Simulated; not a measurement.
# Run report: Ca2CuO3, single-point calculation (part 1 of 2)

- system: Ca2CuO3 (Immm, 12 atoms in the cell)
- method: DFT PBE+U, scalar-relativistic, plane waves, PAW, Ueff = 4 eV on Cu d, spin-polarised

The structure derives from an entry of the Crystallography Open Database. Figures and captions count atoms from 1; the log counts them from 0 in places.

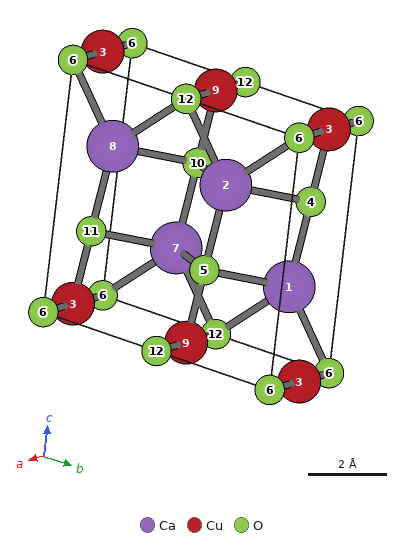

Figure 1. The structure (ball-and-stick view of the reduced cell, seen slightly off an axis; atoms are numbered from 1 in the order of the input).

### The input
```yaml
crystal:
  lattice:
    - [1.6413740498, 1.9207997794, -6.0991604]
    - [1.6413740498, -1.9207997794, -6.0991604]
    - [-6.5654961993, 0.0, 0.0]
  atoms:
    - { symbol: Ca, position: [0.1490234745, -0.8509765255, -0.1754882628] }
    - { symbol: Ca, position: [-0.1490234745, -0.1490234745, -0.3245117372] }
    - { symbol: Cu, position: [0.5, -0.5, 0.0], spin: 1.0 }
    - { symbol: O, position: [0.3385753077, -0.6614246923, -0.0807123462] }
    - { symbol: O, position: [-0.3385753077, -0.3385753077, -0.4192876538] }
    - { symbol: O, position: [0.0, 0.0, 0.0] }
    - { symbol: Ca, position: [0.1490234745, -0.8509765255, 0.3245117372] }
    - { symbol: Ca, position: [-0.1490234745, -0.1490234745, 0.1754882628] }
    - { symbol: Cu, position: [0.5, -0.5, 0.5], spin: -1.0 }
    - { symbol: O, position: [0.3385753077, -0.6614246923, 0.4192876538] }
    - { symbol: O, position: [-0.3385753077, -0.3385753077, 0.0807123462] }
    - { symbol: O, position: [0.0, 0.0, 0.5] }
basis:
  ecutwfc: 420
  ecutrho_ratio: 4
kpoints:
  mp_grid: { grid: [6, 6, 4] }
hamiltonian:
  xc: pbe
  hubbard: { sites: [{ species: Cu, l: d, u_eff: 4.0 }] }
scf:
  occupations: { method: gaussian, width: 0.05 }
  lower_state_search: "off"
output:
  forces: true
  stress: true
  eigenvalues: true
  populations: true
  hubbard: { sites: [{ species: Cu, l: d }] }
magnetization:
  spin_polarized: true
checkpoint:
  read: start.run
  write: ck
  compress: false
  write_wavefunctions: false
  write_every: 100000
```

Run on 4 threads of Arm Neoverse V1, 24 GiB of memory available, shared host.

Run as:
```bash
dft run input.yaml --threads 4 --pin off --max-ram 10240MiB --backend cpu --events-out ev --progress --plain --runs-dir out
```

### Log
```
Ca: projections on atomic orbitals take those of the free atom [Ne] 3s2 3p6 4s2, of charge +0.00 (hamiltonian.pseudopotentials.projection_atoms); the dataset's partial waves leave at most 2.9e-7 of an orbital's norm unspanned inside its sphere
Cu: projections on atomic orbitals take those of the free atom [Ne] 3s2 3p6 3d10 4s1, of charge +0.00 (hamiltonian.pseudopotentials.projection_atoms); the dataset's partial waves leave at most 2.0e-6 of an orbital's norm unspanned inside its sphere
O: projections on atomic orbitals take those of the free atom [He] 2s2 2p4, of charge +0.00 (hamiltonian.pseudopotentials.projection_atoms); the dataset's partial waves leave at most 1.9e-8 of an orbital's norm unspanned inside its sphere
Engine: dft, aarch64-unknown-linux-gnu
Pseudopotentials: kind: paw
Pseudopotential: Ca, paw, valence charge 10, recommended cutoff 420 eV (normal), Ca.paw
Pseudopotential: Cu, paw, valence charge 19, recommended cutoff 420 eV (normal), Cu.paw
Pseudopotential: O, paw, valence charge 6, recommended cutoff 420 eV (normal), O.paw
Functional definition: PBE
  parameter kappa = 0.804
  parameter beta = 0.06672455060314922
  exchange = pbe_x(kappa = kappa, mu = beta*pi^2/3)
  correlation = pbe_c(beta = beta)
Crystal: 12 atoms, lattice volume = 153.833 Å³
Basis set: ecut = 420 eV, 3007 PW (Γ), exchange–correlation on 90×90×90 points (8 copies of the dense FFT grid, shifted against one another)
Bands: 70, of which v1, the nominal top of the filled ones, is band 57 counted from 1 (56 counted from 0)
Symmetry: 4 space group operations
Space group: C2/m (ITA 12), of the structure as read, at distance tolerance 5.4e-5 Å
Magnetic group: BNS 12.63 (UNI 70), of the structure as read, at distance tolerance 5.4e-5 Å
k-points: 47 of 144
Non-local potential: Ca, projectors of the file, l = 0: 3, l = 1: 2, l = 2: 2
Non-local potential: Cu, projectors of the file, l = 0: 3, l = 1: 2, l = 2: 3, l = 3: 1
Non-local potential: O, projectors of the file, l = 0: 2, l = 1: 2, l = 2: 1
PAW form: soft (Blöchl's): semilocal exchange-correlation on the pseudo side does not see the compensation charge
PAW one-centre angular grid: Ca, 110 points (default); XC on 64 Gauss nodes
PAW one-centre angular grid: Cu, 590 points (default); XC on 64 Gauss nodes
PAW one-centre angular grid: O, 110 points (default); XC on 64 Gauss nodes
Initial density: read from a saved state, or passed on in memory by an earlier SCF of this step, an earlier step, the calling program or the single point that the run made first
Stability of the state it starts from, as read at its close in the collinear treatment: not read negative (Ritz values of 1 − χ₀K, real part plus size of imaginary part, from 0.88 to 0.91, by its mixing steps under the symmetry group of the SCF that read it); its run was given moments
Starting moments: Σ|m| = 2 μB on 2 of 12 sites; this step starts from the density that it was given
Initial wavefunctions: pseudopotential atomic-orbital guess
Functional: x = pbe(κ = 0.804, μ = 0.2195149727645171), c = pbe(β = 0.06672455060314922)
the translation (0, 0, 0.5) carries every atom to within crystal.symmetry.tolerance of an atom of its element with the starting moment reversed, but both spin channels are solved: the run starts from a saved state that isn't shown to keep it, or this solve from the single point that its walk made first
iter 1 solved again at ethr=9.62e-7 eV; its pass at ethr=3.10e-3 eV (dr2=1.10e-3 eV) is discarded
SCF iter   1: F=—  HF=-23931.687379 eV  |F-HF|=—  |Δ(HF+E_count)|=         —  Δρ=3.01e-3 (↑3.01e-3 ↓2.99e-3)  dr2=7.79e-4  dr2_m=1.24e-2  M=0.000 μB ∫|m|=0.913 μB  β_m=0.30  ethr=9.62e-7  ⟨swp⟩=4.5  Hψ=45442  notcnv=0  defer=4
preconditioner: auto → Kerker (q_TF=auto, 2.595 Å⁻¹)  [metal: Δε(μ)=0.028 eV  Ē_g=14.675 eV  σ=0.050 eV  W_gap=0.30  n_scr=46 (ndim 8)  ℏωp=28.4 eV  f_vac=0.006  D(μ)=7.84/eV (n_scr^D=68)]
spin=Collinear: Kerker preconditioning applied to the charge; magnetization (m = ρ↑ − ρ↓) channel mixes plain (no charge-response kernel on spin).
SCF iter   2: F=—  HF=-23931.691588 eV  |F-HF|=—  |Δ(HF+E_count)|=   4.21e-3  Δρ=4.69e-3 (↑4.63e-3 ↓4.69e-3)  dr2=1.92e-3  dr2_m=3.01e-2  M=-0.000 μB ∫|m|=0.776 μB  β_m=0.41  ethr=6.84e-7  ⟨swp⟩=2.0  Hψ=11492  notcnv=0  defer=5  recentre
SCF iter   3: F=—  HF=-23931.684812 eV  |F-HF|=—  |Δ(HF+E_count)|=   6.78e-3  Δρ=1.06e-3 (↑6.81e-4 ↓1.06e-3)  dr2=7.85e-4  dr2_m=9.08e-4  M=-0.001 μB ∫|m|=1.093 μB  β_m=0.71  ethr=6.84e-7  ⟨swp⟩=2.0  Hψ=11928  notcnv=0  defer=5
SCF iter   4: F=—  HF=-23931.685485 eV  |F-HF|=—  |Δ(HF+E_count)|=   6.73e-4  Δρ=2.77e-3 (↑2.77e-3 ↓6.93e-4)  dr2=1.80e-2  dr2_m=1.86e-3  M=0.007 μB ∫|m|=1.067 μB  β_m=0.61  ethr=6.84e-7  ⟨swp⟩=2.0  Hψ=11864  notcnv=0  defer=5  recentre
SCF iter   5: F=—  HF=-23931.684984 eV  |F-HF|=—  |Δ(HF+E_count)|=   5.01e-4  Δρ=1.39e-3 (↑7.70e-4 ↓1.39e-3)  dr2=1.33e-3  dr2_m=1.36e-3  M=0.000 μB ∫|m|=1.077 μB  β_m=0.81  ethr=6.84e-7  ⟨swp⟩=2.0  Hψ=11864  notcnv=0  defer=5
SCF iter   6: F=—  HF=-23931.684637 eV  |F-HF|=—  |Δ(HF+E_count)|=   3.47e-4  Δρ=1.86e-4 (↑1.86e-4 ↓1.69e-4)  dr2=1.05e-4  dr2_m=2.38e-5  M=0.003 μB ∫|m|=1.140 μB  β_m=0.74  ethr=6.84e-7  ⟨swp⟩=2.0  Hψ=10395  notcnv=0  defer=5
SCF iter   7: F=—  HF=-23931.684616 eV  |F-HF|=—  |Δ(HF+E_count)|=   2.11e-5  Δρ=2.31e-4 (↑2.31e-4 ↓1.14e-4)  dr2=4.43e-5  dr2_m=3.54e-5  M=0.006 μB ∫|m|=1.141 μB  β_m=0.87  ethr=9.23e-8  ⟨swp⟩=2.0  Hψ=10764  notcnv=0  defer=5
SCF iter   8: F=—  HF=-23931.684347 eV  |F-HF|=—  |Δ(HF+E_count)|=   2.69e-4  Δρ=3.17e-4 (↑3.17e-4 ↓2.42e-4)  dr2=1.66e-4  dr2_m=7.56e-5  M=0.018 μB ∫|m|=1.150 μB  β_m=0.86  ethr=3.89e-8  ⟨swp⟩=2.1  Hψ=8016  notcnv=0  defer=5  recentre
SCF iter   9: F=—  HF=-23931.684357 eV  |F-HF|=—  |Δ(HF+E_count)|=   9.74e-6  Δρ=3.80e-4 (↑3.80e-4 ↓3.03e-4)  dr2=2.43e-4  dr2_m=1.13e-4  M=0.022 μB ∫|m|=1.150 μB  β_m=0.76  ethr=3.89e-8  ⟨swp⟩=1.0  Hψ=6514  notcnv=0  defer=5
SCF iter  10: F=—  HF=-23931.684331 eV  |F-HF|=—  |Δ(HF+E_count)|=   2.55e-5  Δρ=1.60e-4 (↑1.60e-4 ↓1.02e-4)  dr2=3.31e-5  dr2_m=1.85e-5  M=0.009 μB ∫|m|=1.151 μB  β_m=0.88  ethr=3.89e-8  ⟨swp⟩=1.1  Hψ=6520  notcnv=0  defer=5
SCF iter  11: F=—  HF=-23931.684358 eV  |F-HF|=—  |Δ(HF+E_count)|=   2.72e-5  Δρ=4.04e-4 (↑3.12e-4 ↓4.04e-4)  dr2=2.77e-4  dr2_m=1.20e-4  M=0.023 μB ∫|m|=1.157 μB  β_m=0.72  ethr=2.91e-8  ⟨swp⟩=1.6  Hψ=7395  notcnv=0  defer=5  recentre
SCF iter  12: F=—  HF=-23931.684331 eV  |F-HF|=—  |Δ(HF+E_count)|=   2.70e-5  Δρ=1.78e-4 (↑1.78e-4 ↓8.36e-5)  dr2=1.87e-5  dr2_m=2.26e-5  M=0.007 μB ∫|m|=1.146 μB  β_m=0.39  ethr=2.91e-8  ⟨swp⟩=1.5  Hψ=7374  notcnv=0  defer=6
SCF iter  13: F=—  HF=-23931.684341 eV  |F-HF|=—  |Δ(HF+E_count)|=   9.96e-6  Δρ=2.59e-4 (↑2.59e-4 ↓1.77e-4)  dr2=2.59e-5  dr2_m=6.12e-5  M=0.004 μB ∫|m|=1.137 μB  β_m=0.54  ethr=1.64e-8  ⟨swp⟩=1.1  Hψ=6547  notcnv=0  defer=6  recentre
SCF iter  14: F=—  HF=-23931.684328 eV  |F-HF|=—  |Δ(HF+E_count)|=   1.33e-5  Δρ=1.25e-4 (↑1.25e-4 ↓5.07e-5)  dr2=9.90e-6  dr2_m=1.03e-5  M=0.003 μB ∫|m|=1.148 μB  β_m=0.54  ethr=1.64e-8  ⟨swp⟩=1.2  Hψ=6526  notcnv=0  defer=6
SCF iter  15: F=—  HF=-23931.684325 eV  |F-HF|=—  |Δ(HF+E_count)|=   2.45e-6  Δρ=4.31e-5 (↑4.31e-5 ↓1.73e-5)  dr2=1.54e-6  dr2_m=1.15e-6  M=0.002 μB ∫|m|=1.153 μB  β_m=0.55  ethr=8.69e-9  ⟨swp⟩=1.0  Hψ=6553  notcnv=0  defer=7
SCF iter  16: F=—  HF=-23931.684325 eV  |F-HF|=—  |Δ(HF+E_count)|=   2.13e-7  Δρ=2.13e-5 (↑2.13e-5 ↓7.42e-6)  dr2=4.07e-7  dr2_m=2.64e-7  M=0.001 μB ∫|m|=1.154 μB  β_m=0.70  ethr=1.35e-9  ⟨swp⟩=1.0  Hψ=6409  notcnv=0  defer=7
SCF iter  17: F=—  HF=-23931.684325 eV  |F-HF|=—  |Δ(HF+E_count)|=   2.17e-8  Δρ=1.70e-5 (↑1.70e-5 ↓5.62e-6)  dr2=2.38e-7  dr2_m=1.65e-7  M=-0.000 μB ∫|m|=1.156 μB  β_m=0.65  ethr=3.57e-10  ⟨swp⟩=1.7  Hψ=7151  notcnv=0  defer=7
iter 18 did not close the SCF: its close was put off for a magnetic moment that had not settled (scf_convergence_deferred on its scf_iter line)
SCF iter  18: F=-23931.684325 eV  HF=-23931.684325 eV  |F-HF|=3.03e-8  |Δ(HF+E_count)|=   4.26e-8  Δρ=3.54e-6 (↑3.14e-6 ↓3.54e-6)  dr2=3.63e-8  dr2_m=7.73e-9  M=0.000 μB ∫|m|=1.155 μB  β_m=0.46  ethr=8.77e-11  ⟨swp⟩=6.1  Hψ=23156  notcnv=0
SCF iter  19: F=-23931.684325 eV  HF=-23931.684325 eV  |F-HF|=5.07e-9  |Δ(HF+E_count)|=   1.85e-9  Δρ=1.72e-6 (↑1.34e-6 ↓1.72e-6)  dr2=6.73e-9  dr2_m=1.84e-9  M=0.000 μB ∫|m|=1.155 μB  ethr=3.18e-11  ⟨swp⟩=1.0  Hψ=13357  notcnv=0
The SCF converged. Along the directions that its mixing steps explored, a Ritz value of the dielectric operator 1 − χ₀K read negative at each of the last 4 readings (its real part and the size of its imaginary part sum to between -1.7 and -1.5).
SCF 1 converged in 19 iterations: F = -23931.684325 eV  dr2 = 6.73e-9
  greatest PAW one-centre occupation: 1.000 electrons in one spin orbital (limit 2), on the Cu atom at site 2 (counted from 0), in its partial waves of l = 0
```

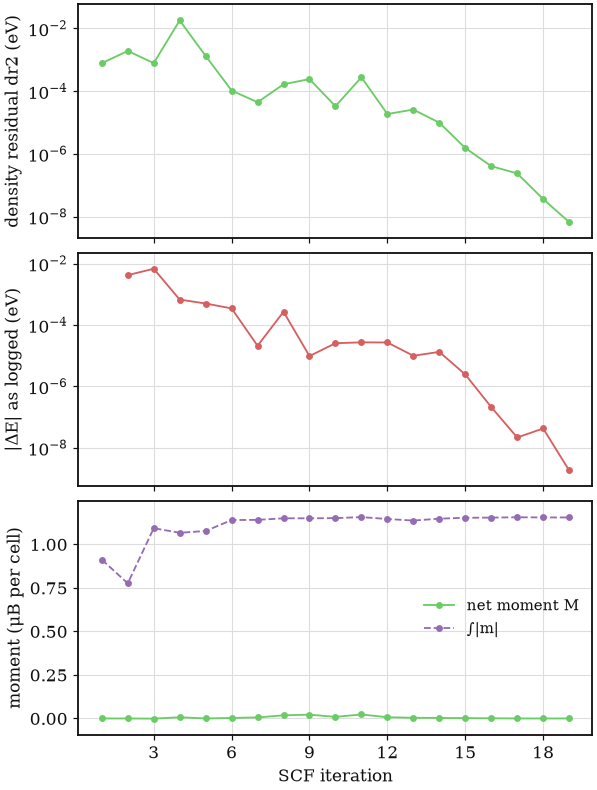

Figure 2. Convergence of the self-consistent field: density residual dr2, size of the energy change and magnetic moment against the SCF iteration. The residual falls unevenly and jumps up by a factor of two or more 4 times on the way down. The net moment stays at 0.0 μB per cell.

```
No search for a lower state was made along the close's negative reading: the deck asks for none (scf.lower_state_search: off) (following: asked_to_warn; scf.lower_state_search in the input reference).
SCF converged after 19 iterations
Magnetization: 0.0001 μB (57.0000 up, 57.0000 down)
Absolute magnetization: 1.1433 μB (∫|ρ↑−ρ↓|, with the PAW one-centre terms)
Spin contamination: 0.4726 ħ² per cell (⟨S²⟩ above its minimum at these occupations)
Per-site moments (μB) at R_I (Å): [(0.0026224031848734327, 0.9537883037106976), (-0.00262195403251641, 0.9537883037106974), (0.32130442707252876, 0.7923299090025), (0.05560603968453575, 0.8122579499581344), (-0.055597371800379415, 0.8122579499581344), (0.08299561881246674, 0.7923299090025), (-0.0026219540325163, 0.9537883037106976), (0.0026224031848733217, 0.9537883037106974), (-0.3212602186582026, 0.7923299090025), (-0.05559737180037926, 0.8122579499581344), (0.0556060396845356, 0.8122579499581344), (-0.0829825663363931, 0.7923299090025)]
Free energy (F): -23931.684325 eV
Harris-Foulkes:  -23931.684325 eV  (|F-HF|=5.07e-9)
Internal energy: -23931.675859 eV  (E = F + TS)
E sigma→0 (E₀):  -23931.680092 eV
Entropy (-TS):   -0.008466 eV (-0.705 meV/atom)
Fermi energy:    9.708286 eV
```

The PBE+U single point behind this (12 atoms in its input) took 40 s of wall time on 4 threads of Arm Neoverse V1. The machine was shared, so the time is rough. The program was a development build.
